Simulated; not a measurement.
**Geometry relaxation, with input and output: Ni$_{8}$H (part 1 of 3)**

System: Ni$_{8}$H (slab, 9 atoms in the cell).
Method: DFT PBE, scalar-relativistic, plane waves, PAW, spin-polarised.

The structure derives from an entry of the Crystallography Open Database. The input holds or restrains some coordinates. Forces given for the steps count only the free coordinates.

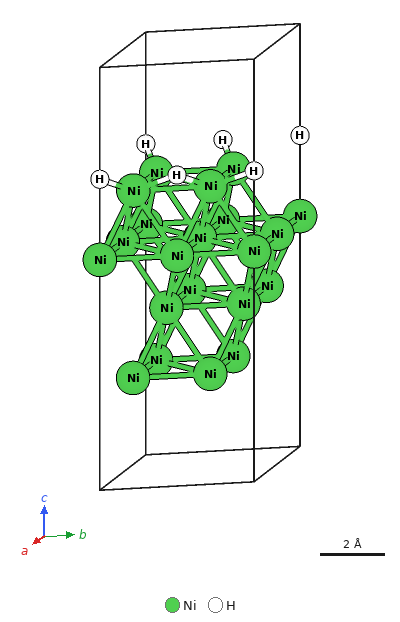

The starting structure (ball-and-stick view of the 1 × 2 repeat of the cell, with the vacuum cut short, seen slightly off an axis). An atom can appear more than once, as a periodic image.

### The input
```yaml
crystal:
  lattice:
    - [4.9758759219, 0.0, 0.0]
    - [-1.2439689805, 2.1546174772, 0.0]
    - [0.0, 0.0, 25.094178516]
  atoms:
    - { symbol: Ni, position: [0.3333333333, 0.3333333333, 0.3387239791], spin: 0.78 }
    - { symbol: Ni, position: [0.8333333333, 0.3333333333, 0.3387239791], spin: 0.78 }
    - { symbol: Ni, position: [0.6666666667, 0.6666666667, 0.4196747398], spin: 0.78 }
    - { symbol: Ni, position: [0.1666666667, 0.6666666667, 0.4196747398], spin: 0.78 }
    - { symbol: Ni, position: [0.001161629, 0.0024650136, 0.5001699094], spin: 0.78 }
    - { symbol: Ni, position: [0.501161629, 0.0024650136, 0.5001699094], spin: 0.78 }
    - { symbol: Ni, position: [0.335091692, 0.3368440177, 0.5800771071], spin: 0.78 }
    - { symbol: Ni, position: [0.835091692, 0.3368440177, 0.5800771071], spin: 0.78 }
    - { symbol: H, position: [0.001161629, 0.0024650136, 0.6039870351], spin: 1.0 }
basis:
  ecutwfc: 420
kpoints:
  mp_grid: { grid: [7, 13, 1] }
hamiltonian:
  xc: pbe
scf:
  occupations: { method: gaussian, width: 0.1 }
output:
  forces: true
  eigenvalues: true
  populations: true
  write_density: true
  write_potential: true
  elf: true
  volumetric_format: npy
magnetization:
  spin_polarized: true
relax:
  adjacent_minimum: "off"
  f_tol: 0.03
  max_steps: 70
  constraints: [{ sites: [0, 1, 2, 3] }]
efield:
  axis: 3
  dipole_correction: true
```

Launched with:
```bash
dft run input.yaml --threads 4 --pin off --max-ram 10240MiB --backend cpu --events-out ev --progress --plain --runs-dir out
```

### What the program printed
```
Engine: dft, x86_64-unknown-linux-gnu
Pseudopotentials: kind: paw
Pseudopotential: Ni, paw, valence charge 18, recommended cutoff 420 eV (normal), Ni.paw
Pseudopotential: H, paw, valence charge 1, recommended cutoff 420 eV (normal), H.paw
Functional definition: PBE
  parameter kappa = 0.804
  parameter beta = 0.06672455060314922
  exchange = pbe_x(kappa = kappa, mu = beta*pi^2/3)
  correlation = pbe_c(beta = beta)
Crystal: 9 atoms, lattice volume = 269.037 Å³
Basis set: ecut = 420 eV, 5185 PW (Γ), exchange–correlation on 72×36×360 points (8 copies of the dense FFT grid, shifted against one another)
Bands: 92, of which v1, the nominal top of the filled ones, is band 73 counted from 1 (72 counted from 0)
Symmetry: 1 space group operations
k-points: 46 of 91 (time reversal used)
Non-local potential: Ni, projectors of the file, l = 0: 3, l = 1: 2, l = 2: 3, l = 3: 1
Non-local potential: H, projectors of the file, l = 0: 2, l = 1: 1
PAW form: soft (Blöchl's): semilocal exchange-correlation on the pseudo side does not see the compensation charge
PAW one-centre angular grid: Ni, 590 points (default); XC on 64 Gauss nodes
PAW one-centre angular grid: H, 110 points (default); XC on 64 Gauss nodes
Initial density: superposition of atomic densities (neutral atoms: chi_scale 0, normalization atom)
Starting moments: Σ|m| = 7.24 μB on 9 of 9 sites
Initial wavefunctions: pseudopotential atomic-orbital guess
Functional: x = pbe(κ = 0.804, μ = 0.2195149727645171), c = pbe(β = 0.06672455060314922)
SCF iter   1: F=—  HF=-46722.570980 eV  |F-HF|=—  |Δ(HF+E_count)|=         —  Δρ=3.29e-2 (↑1.45e-2 ↓3.29e-2)  dr2=5.63e0  dr2_m=7.06e-1  M=6.409 μB ∫|m|=6.741 μB  β_m=1.00  ethr=3.10e-3  p=0.000 e·Å  D=2.51e-6 V/Å  ΔV_dip=-0.00 eV  dr2_dipole=3.41e-5  V_vac-E_F(+/−)=7.20/7.20 eV  ⟨swp⟩=10.3  Hψ=43806  notcnv=0  defer=343
Mixer restart at iter 1: flushing history
efield: sawtooth ramp at fractional position 0.9214 (placed from the atoms, in the widest stretch of the axis that holds none; the zero of the levels goes with the place), width 0.1000; the density the first Hamiltonian is built on has a dipole p = 0.000 e·Å; the dipole correction subtracts the counter field D = 2.51e-6 V/Å, which shifts the + side's vacuum level by -0.00 eV against the − side's; the planar-averaged density in the ramp window peaks in size at 7.3e-6 e/Å³
preconditioner: auto → LDOS  [metal: Δε(μ)=0.006 eV  Ē_g=7.821 eV  σ=0.100 eV  W_gap=0.04  n_scr=48 (ndim 8)  ℏωp=20.4 eV  f_vac=0.616  D(μ)=15.38/eV (n_scr^D=166)]
spin=Collinear: LDOS preconditioning applied to the charge; magnetization (m = ρ↑ − ρ↓) channel mixes plain (no charge-response kernel on spin).
SCF iter   2: F=—  HF=-46724.646042 eV  |F-HF|=—  |Δ(HF+E_count)|=    2.08e0  Δρ=1.46e-2 (↑1.23e-2 ↓1.46e-2)  dr2=1.23e0  dr2_m=3.96e-2  M=5.984 μB ∫|m|=6.651 μB  β_m=0.32  ethr=3.10e-3  p=-0.004 e·Å  D=-2.74e-3 V/Å  ΔV_dip=0.07 eV  dr2_dipole=8.93e-4  V_vac-E_F(+/−)=6.41/6.34 eV  ⟨swp⟩=2.6  Hψ=16422  notcnv=0  defer=978
density mixer auto → msr1: a metal under ldos (density of states about μ 3.46 of a free-electron gas's, 48 screened modes)
SCF iter   3: F=—  HF=-46727.441199 eV  |F-HF|=—  |Δ(HF+E_count)|=    2.80e0  Δρ=9.77e-3 (↑5.30e-3 ↓9.77e-3)  dr2=3.77e-1  dr2_m=3.89e-2  M=5.849 μB ∫|m|=6.532 μB  β_m=0.51  ethr=8.46e-4  p=-0.001 e·Å  D=-9.87e-4 V/Å  ΔV_dip=0.02 eV  dr2_dipole=2.10e-4  V_vac-E_F(+/−)=5.98/5.95 eV  ⟨swp⟩=2.6  Hψ=13748  notcnv=0  defer=984
SCF iter   4: F=—  HF=-46730.663994 eV  |F-HF|=—  |Δ(HF+E_count)|=    3.22e0  Δρ=1.02e-2 (↑3.81e-3 ↓1.02e-2)  dr2=2.50e-1  dr2_m=5.77e-2  M=5.404 μB ∫|m|=6.227 μB  β_m=0.75  ethr=2.60e-4  p=0.003 e·Å  D=1.86e-3 V/Å  ΔV_dip=-0.05 eV  dr2_dipole=3.65e-4  V_vac-E_F(+/−)=5.34/5.38 eV  ⟨swp⟩=2.7  Hψ=14598  notcnv=0  defer=995
SCF iter   5: F=—  HF=-46731.424008 eV  |F-HF|=—  |Δ(HF+E_count)|=         —  Δρ=7.99e-3 (↑7.99e-3 ↓7.47e-3)  dr2=1.25e-1  dr2_m=1.35e-1  M=4.810 μB ∫|m|=5.561 μB  β_m=0.75  ethr=1.72e-4  p=0.004 e·Å  D=2.86e-3 V/Å  ΔV_dip=-0.07 eV  dr2_dipole=2.90e-2  V_vac-E_F(+/−)=5.07/5.14 eV  ⟨swp⟩=2.3  Hψ=16404  notcnv=0  defer=998
SCF iter   6: F=—  HF=-46731.424230 eV  |F-HF|=—  |Δ(HF+E_count)|=   2.22e-4  Δρ=5.44e-3 (↑3.16e-3 ↓5.44e-3)  dr2=8.15e-2  dr2_m=2.16e-2  M=4.725 μB ∫|m|=5.440 μB  β_m=0.82  ethr=8.64e-5  p=-0.004 e·Å  D=-2.86e-3 V/Å  ΔV_dip=0.07 eV  dr2_dipole=3.43e-3  V_vac-E_F(+/−)=5.17/5.10 eV  ⟨swp⟩=2.6  Hψ=16883  notcnv=0  defer=1012
SCF iter   7: F=—  HF=-46731.483990 eV  |F-HF|=—  |Δ(HF+E_count)|=   5.98e-2  Δρ=6.17e-3 (↑6.17e-3 ↓6.05e-3)  dr2=2.65e-1  dr2_m=2.13e-3  M=4.704 μB ∫|m|=5.409 μB  β_m=0.60  ethr=5.62e-5  p=0.006 e·Å  D=4.08e-3 V/Å  ΔV_dip=-0.10 eV  dr2_dipole=1.61e-2  V_vac-E_F(+/−)=5.00/5.11 eV  ⟨swp⟩=2.7  Hψ=16718  notcnv=0  defer=1017  recentre
SCF iter   8: F=—  HF=-46731.403502 eV  |F-HF|=—  |Δ(HF+E_count)|=   8.05e-2  Δρ=1.01e-3 (↑7.27e-4 ↓1.01e-3)  dr2=4.97e-3  dr2_m=2.05e-4  M=4.687 μB ∫|m|=5.390 μB  β_m=0.53  ethr=5.62e-5  p=-0.002 e·Å  D=-1.56e-3 V/Å  ΔV_dip=0.04 eV  dr2_dipole=6.52e-5  V_vac-E_F(+/−)=5.09/5.05 eV  ⟨swp⟩=2.4  Hψ=16967  notcnv=0  defer=1021
SCF iter   9: F=—  HF=-46731.403183 eV  |F-HF|=—  |Δ(HF+E_count)|=   3.19e-4  Δρ=2.68e-4 (↑2.38e-4 ↓2.68e-4)  dr2=2.11e-4  dr2_m=8.61e-5  M=4.683 μB ∫|m|=5.387 μB  β_m=0.69  ethr=3.43e-6  p=-0.002 e·Å  D=-1.13e-3 V/Å  ΔV_dip=0.03 eV  dr2_dipole=1.62e-7  V_vac-E_F(+/−)=5.09/5.07 eV  ⟨swp⟩=2.9  Hψ=14848  notcnv=0  defer=1021
SCF iter  10: F=—  HF=-46731.403333 eV  |F-HF|=—  |Δ(HF+E_count)|=   1.50e-4  Δρ=1.09e-4 (↑6.86e-5 ↓1.09e-4)  dr2=4.58e-5  dr2_m=7.22e-6  M=4.682 μB ∫|m|=5.386 μB  β_m=0.75  ethr=1.46e-7  p=-0.002 e·Å  D=-1.37e-3 V/Å  ΔV_dip=0.03 eV  dr2_dipole=3.72e-7  V_vac-E_F(+/−)=5.09/5.06 eV  ⟨swp⟩=2.7  Hψ=15352  notcnv=0  defer=1021
SCF iter  11: F=—  HF=-46731.403342 eV  |F-HF|=—  |Δ(HF+E_count)|=   9.35e-6  Δρ=8.12e-5 (↑5.18e-5 ↓8.12e-5)  dr2=3.17e-5  dr2_m=1.59e-6  M=4.683 μB ∫|m|=5.385 μB  β_m=0.63  ethr=3.16e-8  p=-0.002 e·Å  D=-1.26e-3 V/Å  ΔV_dip=0.03 eV  dr2_dipole=3.83e-7  V_vac-E_F(+/−)=5.09/5.06 eV  ⟨swp⟩=2.8  Hψ=16083  notcnv=0  defer=1021
SCF iter  12: F=—  HF=-46731.403338 eV  |F-HF|=—  |Δ(HF+E_count)|=   4.42e-6  Δρ=2.58e-5 (↑2.08e-5 ↓2.58e-5)  dr2=2.81e-6  dr2_m=7.59e-7  M=4.683 μB ∫|m|=5.385 μB  β_m=0.61  ethr=2.19e-8  p=-0.002 e·Å  D=-1.28e-3 V/Å  ΔV_dip=0.03 eV  dr2_dipole=4.16e-7  V_vac-E_F(+/−)=5.09/5.06 eV  ⟨swp⟩=2.0  Hψ=12231  notcnv=0  defer=1021
SCF iter  13: F=-46731.403334 eV  HF=-46731.403338 eV  |F-HF|=3.97e-6  |Δ(HF+E_count)|=   8.73e-7  Δρ=3.44e-5 (↑1.46e-5 ↓3.44e-5)  dr2=4.58e-6  dr2_m=3.27e-7  M=4.682 μB ∫|m|=5.384 μB  ethr=1.94e-9  p=-0.002 e·Å  D=-1.29e-3 V/Å  ΔV_dip=0.03 eV  dr2_dipole=2.51e-7  V_vac-E_F(+/−)=5.10/5.06 eV  ⟨swp⟩=20.1  Hψ=87310  notcnv=0
SCF 1 converged in 13 iterations: F = -46731.403334 eV  dr2 = 4.58e-6
  greatest PAW one-centre occupation: 1.001 electrons in one spin orbital (limit 2), on the Ni atom at site 0 (counted from 0), in its partial waves of l = 1
relax step   1: F+E_penalty+E_count = -46731.40333441 eV  Δ(F+E_penalty+E_count) = +0.000e0 eV  max|allowed force component| = 1.357e0 eV/Å  Δτ_max = 0.0000 Å  (13 SCF iters, dr2 threshold 2.25e-5 eV, accepted)
Initial density: handed on by an earlier stage of this run
Starting moments: Σ|m| = 7.24 μB on 9 of 9 sites; this step starts from the density that it was given
Initial wavefunctions: those handed on with the density
iter 1 solved again at ethr=2.67e-5 eV; its pass at ethr=3.10e-3 eV (dr2=3.86e-2 eV) is discarded
SCF iter   1: F=—  HF=-46731.489142 eV  |F-HF|=—  |Δ(HF+E_count)|=         —  Δρ=4.75e-3 (↑2.36e-3 ↓4.75e-3)  dr2=4.28e-2  dr2_m=2.56e-2  M=4.737 μB ∫|m|=5.457 μB  β_m=1.00  ethr=2.67e-5  p=-0.002 e·Å  D=-1.29e-3 V/Å  ΔV_dip=0.03 eV  dr2_dipole=6.33e-3  V_vac-E_F(+/−)=5.10/5.07 eV  ⟨swp⟩=2.2  Hψ=27622  notcnv=0  defer=1006
efield: sawtooth ramp at fractional position 0.9214 (handed on by an earlier solve), width 0.1000; the density the first Hamiltonian is built on has a dipole p = -0.002 e·Å; the dipole correction subtracts the counter field D = -1.29e-3 V/Å, which shifts the + side's vacuum level by +0.03 eV against the − side's; the planar-averaged density in the ramp window peaks in size at 2.1e-6 e/Å³
preconditioner: auto → LDOS  [metal: Δε(μ)=0.005 eV  Ē_g=7.619 eV  σ=0.100 eV  W_gap=0.03  n_scr=48 (ndim 8)  ℏωp=20.4 eV  f_vac=0.627  D(μ)=13.62/eV (n_scr^D=134)]
spin=Collinear: LDOS preconditioning applied to the charge; magnetization (m = ρ↑ − ρ↓) channel mixes plain (no charge-response kernel on spin).
SCF iter   2: F=—  HF=-46731.536431 eV  |F-HF|=—  |Δ(HF+E_count)|=   4.73e-2  Δρ=1.70e-3 (↑9.08e-4 ↓1.70e-3)  dr2=1.55e-2  dr2_m=8.08e-4  M=4.735 μB ∫|m|=5.434 μB  β_m=0.34  ethr=2.67e-5  p=-0.004 e·Å  D=-2.50e-3 V/Å  ΔV_dip=0.06 eV  dr2_dipole=3.17e-3  V_vac-E_F(+/−)=5.13/5.07 eV  ⟨swp⟩=3.0  Hψ=12908  notcnv=0  defer=1015
density mixer auto → msr1: a metal under ldos (density of states about μ 3.41 of a free-electron gas's, 48 screened modes)
SCF iter   3: F=—  HF=-46731.537640 eV  |F-HF|=—  |Δ(HF+E_count)|=   1.21e-3  Δρ=9.59e-4 (↑9.59e-4 ↓6.65e-4)  dr2=4.24e-3  dr2_m=5.19e-4  M=4.730 μB ∫|m|=5.432 μB  β_m=0.50  ethr=1.07e-5  p=-0.005 e·Å  D=-3.12e-3 V/Å  ΔV_dip=0.08 eV  dr2_dipole=7.25e-4  V_vac-E_F(+/−)=5.14/5.07 eV  ⟨swp⟩=2.5  Hψ=10201  notcnv=0  defer=1015
SCF iter   4: F=—  HF=-46731.538868 eV  |F-HF|=—  |Δ(HF+E_count)|=   1.23e-3  Δρ=7.03e-4 (↑5.15e-4 ↓7.03e-4)  dr2=1.83e-3  dr2_m=2.58e-4  M=4.736 μB ∫|m|=5.441 μB  β_m=0.44  ethr=2.93e-6  p=-0.004 e·Å  D=-2.40e-3 V/Å  ΔV_dip=0.06 eV  dr2_dipole=7.39e-5  V_vac-E_F(+/−)=5.13/5.07 eV  ⟨swp⟩=2.0  Hψ=11702  notcnv=0  defer=1015
SCF iter   5: F=—  HF=-46731.538752 eV  |F-HF|=—  |Δ(HF+E_count)|=   1.16e-4  Δρ=2.92e-4 (↑2.22e-4 ↓2.92e-4)  dr2=5.21e-5  dr2_m=1.55e-4  M=4.733 μB ∫|m|=5.438 μB  β_m=0.72  ethr=1.26e-6  p=-0.003 e·Å  D=-2.32e-3 V/Å  ΔV_dip=0.06 eV  dr2_dipole=1.26e-5  V_vac-E_F(+/−)=5.12/5.06 eV  ⟨swp⟩=2.0  Hψ=12170  notcnv=0  defer=1015
SCF iter   6: F=—  HF=-46731.538810 eV  |F-HF|=—  |Δ(HF+E_count)|=   5.86e-5  Δρ=1.64e-4 (↑1.45e-4 ↓1.64e-4)  dr2=9.33e-5  dr2_m=2.52e-5  M=4.736 μB ∫|m|=5.442 μB  β_m=0.79  ethr=3.59e-8  p=-0.003 e·Å  D=-2.08e-3 V/Å  ΔV_dip=0.05 eV  dr2_dipole=1.62e-6  V_vac-E_F(+/−)=5.11/5.06 eV  ⟨swp⟩=3.0  Hψ=18282  notcnv=0  defer=1015
SCF iter   7: F=—  HF=-46731.538817 eV  |F-HF|=—  |Δ(HF+E_count)|=   6.44e-6  Δρ=1.17e-4 (↑1.17e-4 ↓1.05e-4)  dr2=9.29e-5  dr2_m=1.32e-6  M=4.736 μB ∫|m|=5.443 μB  β_m=0.58  ethr=3.59e-8  p=-0.003 e·Å  D=-1.86e-3 V/Å  ΔV_dip=0.05 eV  dr2_dipole=6.49e-6  V_vac-E_F(+/−)=5.11/5.06 eV  ⟨swp⟩=2.5  Hψ=15265  notcnv=0  defer=1015
SCF iter   8: F=-46731.538792 eV  HF=-46731.538792 eV  |F-HF|=4.19e-7  |Δ(HF+E_count)|=   2.54e-5  Δρ=2.75e-5 (↑1.15e-5 ↓2.75e-5)  dr2=2.04e-6  dr2_m=4.33e-7  M=4.736 μB ∫|m|=5.443 μB  ethr=3.59e-8  p=-0.003 e·Å  D=-1.93e-3 V/Å  ΔV_dip=0.05 eV  dr2_dipole=5.57e-9  V_vac-E_F(+/−)=5.11/5.06 eV  ⟨swp⟩=19.6  Hψ=87372  notcnv=0
SCF 2 converged in 8 iterations: F = -46731.538792 eV  dr2 = 2.04e-6
[... from here on the iterations of each SCF are left out, up to the last one ...]
relax step   2: F+E_penalty+E_count = -46731.53879196 eV  Δ(F+E_penalty+E_count) = -1.355e-1 eV  max|allowed force component| = 8.936e-1 eV/Å  Δτ_max = 0.1230 Å  (8 SCF iters, dr2 threshold 1.00e-4 eV, accepted)
efield: sawtooth ramp at fractional position 0.9214 (handed on by an earlier solve), width 0.1000; the density the first Hamiltonian is built on has a dipole p = -0.003 e·Å; the dipole correction subtracts the counter field D = -1.93e-3 V/Å, which shifts the + side's vacuum level by +0.05 eV against the − side's; the planar-averaged density in the ramp window peaks in size at 3.7e-6 e/Å³
preconditioner: auto → LDOS  [metal: Δε(μ)=0.004 eV  Ē_g=7.575 eV  σ=0.100 eV  W_gap=0.02  n_scr=48 (ndim 8)  ℏωp=20.4 eV  f_vac=0.625  D(μ)=13.40/eV (n_scr^D=120)]
spin=Collinear: LDOS preconditioning applied to the charge; magnetization (m = ρ↑ − ρ↓) channel mixes plain (no charge-response kernel on spin).
density mixer auto → msr1: a metal under ldos (density of states about μ 3.41 of a free-electron gas's, 48 screened modes)
SCF 3 converged in 9 iterations: F = -46731.626524 eV  dr2 = 8.51e-6
```

The PBE relaxation behind this (9 atoms in its input) took 5.2 min (wall time) on 4 threads of Intel Xeon Platinum 8488C (Sapphire Rapids), with a peak memory of 1.9 GiB. The host was shared, so the time is rough. The program was a development build.
